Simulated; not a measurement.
**RuSiH2+ (doublet): correlated methods under varied settings**

What do other methods and options give for RuSiH2+ (doublet) at this geometry, and how long do they take?

Computed with an electronic-structure code, Gaussian basis. Level: the settings change from run to run.

13 further runs of the same task are left out: 5 that didn't finish, 8 set aside as unsound or not needed.

## (1) The system

The geometry is a PBE0/def2-TZVP stationary point (not a proven minimum). No spin-orbit coupling is included. Elements past krypton take def2 core potentials.

4 atoms, charge 1, spin multiplicity 2.

Atoms are counted from 1 here; the program's logs count them from 0.

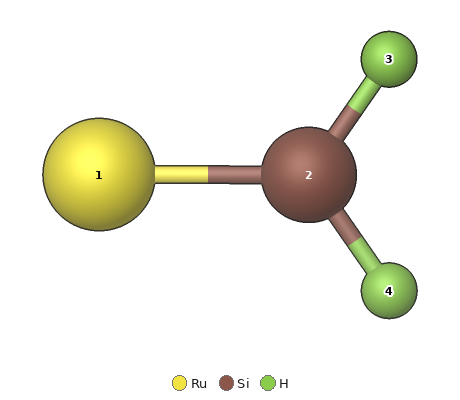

The structure; ruthenium yellow, silicon brown, hydrogen green; atoms are numbered from 1 in the order of the file.

## (2) CCSD(T) on ROHF/def2-mTZVP

Contents of in.yaml:

```yaml
crystal:
  periodic: [false, false, false]
  atoms:
    - {symbol: Ru, position_ang: [0.000000, 0.000000, 0.519558]}
    - {symbol: Si, position_ang: [0.000000, 0.000000, -1.687844]}
    - {symbol: H, position_ang: [0.000000, 1.222304, -2.533795]}
    - {symbol: H, position_ang: [0.000000, -1.222304, -2.533795]}
basis:
  gaussian: {orbitals: def2-mTZVP}
total_charge: 1
magnetization: {spin_polarized: false, initial_magnetization: 1}
correlation: {method: ccsd_t, electrons: outside_noble_gas}
output: {forces: true}
```

Started as:

```sh
$ dft run in.yaml --threads 1 --pin off --events-out ev --progress --plain --max-ram 2393MiB
```

Standard output, shortened:

```text
Functional definition: HF
  name "HF"
  cite "Fock, Z. Phys. 61, 126 (1930) doi:10.1007/BF01340294"
  parent pbe
[...]
628 factors; integrals over basis functions are off by at most 6.1e-4 eV
[...]
mean field -10446.12526435 eV, -383.8880228267 hartree, gradient 1.6e-6 eV, S^2 0.750000; 36 other end points of the search recorded, 0 dependent functions left out
[...]
determinant -10446.12526435 eV, -383.8880228267 hartree, with singles and doubles -10451.66814931 eV, -384.0917200921 hartree
determinant -10446.12098836 eV, -383.8878656872 hartree, with singles and doubles -10451.67438898 eV, -384.0919493957 hartree
determinant -10445.55354321 eV, -383.8670124623 hartree, with singles and doubles -10450.71879206 eV, -384.0568318567 hartree
determinant -10445.53614297 eV, -383.8663730154 hartree, with singles and doubles -10450.69725000 eV, -384.0560402004 hartree
determinant -10444.99317003 eV, -383.8464191279 hartree, with singles and doubles -10450.15960054 eV, -384.0362819474 hartree
determinant -10444.87982655 eV, -383.8422538320 hartree, with singles and doubles -10449.95870389 eV, -384.0288991317 hartree
determinant -10444.76325458 eV, -383.8379698909 hartree, with singles and doubles -10450.03507767 eV, -384.0317058163 hartree
determinant -10444.57969236 eV, -383.8312241040 hartree, with singles and doubles -10449.72907047 eV, -384.0204602590 hartree
[...]
determinant -10443.04079548 eV, -383.7746706865 hartree, with singles and doubles -10448.80100814 eV, -383.9863545976 hartree
determinant -10442.83646337 eV, -383.7671616201 hartree, with singles and doubles -10448.17852135 eV, -383.9634786299 hartree
determinant -10446.12526435 eV, -383.8880228267 hartree, with singles and doubles -10451.70584940 eV, -384.0931055449 hartree
determinant -10446.12098836 eV, -383.8878656872 hartree, with singles and doubles -10451.71621080 eV, -384.0934863194 hartree
unrestricted determinant -10446.71969104 eV, -383.9098676049 hartree, S^2 1.6249
9 core orbitals not correlated: weight in the atoms' cores, before any rotation towards them, 0.999 or more for the frozen orbitals, at most 0.000 for the correlated occupied ones
reference -10446.12098836 eV, -383.8878656872 hartree; 7, 6 occupied and 45, 46 virtual orbitals, 628 factors
second order -4.43807438 eV of doubles, -0.00564705 eV of singles
cycle   1  -5.59522454 eV  change   -2.1e-6 eV  update   5.7e-6
[...]
cycle   6  -5.59522951 eV  change   -3.2e-7 eV  update   1.4e-6
perturbative correction -0.30413194 eV, -0.0111766428 hartree
[...]
Total energy: -10452.02034981 eV, -384.1046632217 hartree
Atom 0 at     0.000000     0.000000     0.519558 Å, force    -0.000000     0.000000     0.482079 eV/Å
Atom 1 at     0.000000     0.000000    -1.687844 Å, force    -0.000000     0.000000    -0.598428 eV/Å
Atom 2 at     0.000000     1.222304    -2.533795 Å, force     0.000000     0.105697     0.058175 eV/Å
Atom 3 at     0.000000    -1.222304    -2.533795 Å, force     0.000000    -0.105697     0.058175 eV/Å
Dipole moment:     0.000000    -0.000000     0.076973 e Å
```

It took 96 s on 1 thread of Arm Neoverse V1, shared host; peak memory 0.27 GiB.

From the report: correlation -5.8994 eV; T1 0.079; largest double amplitude 0.10.

## (3) BCCD(T) on ROHF/def2-SVP

Changes to in.yaml since step 2:

```diff
@@ -8,6 +8,5 @@
 basis:
-  gaussian: {orbitals: def2-mTZVP}
+  gaussian: {orbitals: def2-SVP}
 total_charge: 1
 magnetization: {spin_polarized: false, initial_magnetization: 1}
-correlation: {method: ccsd_t, electrons: outside_noble_gas}
-output: {forces: true}
+correlation: {method: bccd_t, electrons: outside_noble_gas}
```

Same command.

Standard output, shortened:

```text
Functional definition: HF
  name "HF"
  cite "Fock, Z. Phys. 61, 126 (1930) doi:10.1007/BF01340294"
  parent pbe
[...]
602 factors; integrals over basis functions are off by at most 1.2e-3 eV
[...]
mean field -10443.11087348 eV, -383.7772460055 hartree, gradient 1.5e-6 eV, S^2 0.750000; 35 other end points of the search recorded, 0 dependent functions left out
[...]
determinant -10443.11087348 eV, -383.7772460055 hartree, with singles and doubles -10450.82717943 eV, -384.0608150190 hartree
determinant -10443.10518207 eV, -383.7770368502 hartree, with singles and doubles -10450.83429819 eV, -384.0610766285 hartree
determinant -10442.56753762 eV, -383.7572787810 hartree, with singles and doubles -10449.88680352 eV, -384.0262568416 hartree
determinant -10442.55009252 eV, -383.7566376856 hartree, with singles and doubles -10449.87202145 eV, -384.0257136106 hartree
[...]
determinant -10443.11087348 eV, -383.7772460055 hartree, with singles and doubles -10450.84319091 eV, -384.0614034301 hartree
determinant -10443.10518207 eV, -383.7770368502 hartree, with singles and doubles -10450.85074979 eV, -384.0616812138 hartree
[...]
unrestricted determinant -10443.81829572 eV, -383.8032432932 hartree, S^2 1.6441
9 core orbitals not correlated: weight in the atoms' cores, before any rotation towards them, 0.999 or more for the frozen orbitals, at most 0.000 for the correlated occupied ones
reference -10443.10518207 eV, -383.7770368502 hartree; 7, 6 occupied and 43, 44 virtual orbitals, 602 factors
second order -6.70985519 eV of doubles, -0.00564517 eV of singles
cycle   1  -7.59823719 eV  change    1.5e-1 eV  update   5.4e-2
[...]
cycle  23  -7.65300452 eV  change   -5.6e-6 eV  update   8.5e-6
perturbative correction -0.47705411 eV, -0.0175314152 hartree
WARN: the results are in doubt because among natural orbitals full CI differs from the method by -0.088 eV
Total energy: -10451.23524071 eV, -384.0758109943 hartree
In doubt: among natural orbitals full CI differs from the method by -0.088 eV
```

Run time: 81 s. Hardware: 1 thread of Arm Neoverse V1, shared host.

From the report: correlation -8.1301 eV; largest double amplitude 0.08. Mind the lines of doubt at the end of the log.

## (4) CCSD(T) on ROHF/def2-SVP

Changes to in.yaml since step 3:

```diff
@@ -11,2 +11,4 @@
 magnetization: {spin_polarized: false, initial_magnetization: 1}
-correlation: {method: bccd_t, electrons: outside_noble_gas}
+correlation: {method: ccsd_t, electrons: outside_noble_gas}
+accuracy: high
+output: {forces: true}
```

The command is unchanged.

Standard output, shortened:

```text
Functional definition: HF
  name "HF"
  cite "Fock, Z. Phys. 61, 126 (1930) doi:10.1007/BF01340294"
  parent pbe
[...]
1173 factors; integrals over basis functions are off by at most 3.8e-9 eV
[...]
mean field -10443.11092691 eV, -383.7772479692 hartree, gradient 5.5e-8 eV, S^2 0.750000; 35 other end points of the search recorded, 0 dependent functions left out
[...]
determinant -10443.11092691 eV, -383.7772479692 hartree, with singles and doubles -10450.82721215 eV, -384.0608162214 hartree
determinant -10443.10523503 eV, -383.7770387964 hartree, with singles and doubles -10450.83433049 eV, -384.0610778157 hartree
determinant -10442.56758679 eV, -383.7572805881 hartree, with singles and doubles -10449.88684087 eV, -384.0262582142 hartree
determinant -10442.55014272 eV, -383.7566395301 hartree, with singles and doubles -10449.87205918 eV, -384.0257149970 hartree
[...]
9 core orbitals not correlated: weight in the atoms' cores, before any rotation towards them, 0.999 or more for the frozen orbitals, at most 0.000 for the correlated occupied ones
reference -10443.10523503 eV, -383.7770387964 hartree; 7, 6 occupied and 43, 44 virtual orbitals, 1173 factors
second order -6.70987012 eV of doubles, -0.00564510 eV of singles
cycle   1  -7.74554508 eV  change    1.8e-6 eV  update   7.8e-6
[...]
cycle  36  -7.74554086 eV  change   -1.3e-9 eV  update   1.3e-9
perturbative correction -0.39372430 eV, -0.0144691013 hartree
[...]
Total energy: -10451.24450020 eV, -384.0761512744 hartree
Atom 0 at     0.000000     0.000000     0.519558 Å, force     0.000000    -0.000000     0.114902 eV/Å
Atom 1 at     0.000000     0.000000    -1.687844 Å, force    -0.000000     0.000000    -0.344672 eV/Å
Atom 2 at     0.000000     1.222304    -2.533795 Å, force    -0.000000     0.028745     0.114885 eV/Å
Atom 3 at     0.000000    -1.222304    -2.533795 Å, force     0.000000    -0.028745     0.114885 eV/Å
Dipole moment:     0.000000     0.000000     0.027535 e Å
```

It took 2.8 min on 1 thread of Arm Neoverse V1, shared host; peak memory 0.4 GiB.

From the report: correlation -8.1393 eV; T1 0.073; largest double amplitude 0.08.

## (5) All runs side by side

 † marks a result that the program doubts.

```csv
level,correlated,functions,energy (eV),time
CCSD(T) on ROHF/def2-mTZVP,outside noble gas,61,-10452.0203,96 s
BCCD(T) on ROHF/def2-SVP †,outside noble gas,59,-10451.2352,81 s
CCSD(T) on ROHF/def2-SVP,outside noble gas,59,-10451.2445,2.8 min
```

## (6) Outcome

| quantity | value |
| --- | --- |
| runs | 3 |
| quickest | BCCD(T) on ROHF/def2-SVP †, 81 s |
| slowest | CCSD(T) on ROHF/def2-SVP, 2.8 min |

What this shows: Total energies in different bases, with other cores or another treatment of relativity can't be set against each other. CCSD(T) on ROHF/def2-SVP took 2 times as long as BCCD(T) on ROHF/def2-SVP †; the jobs differ in more than the method.
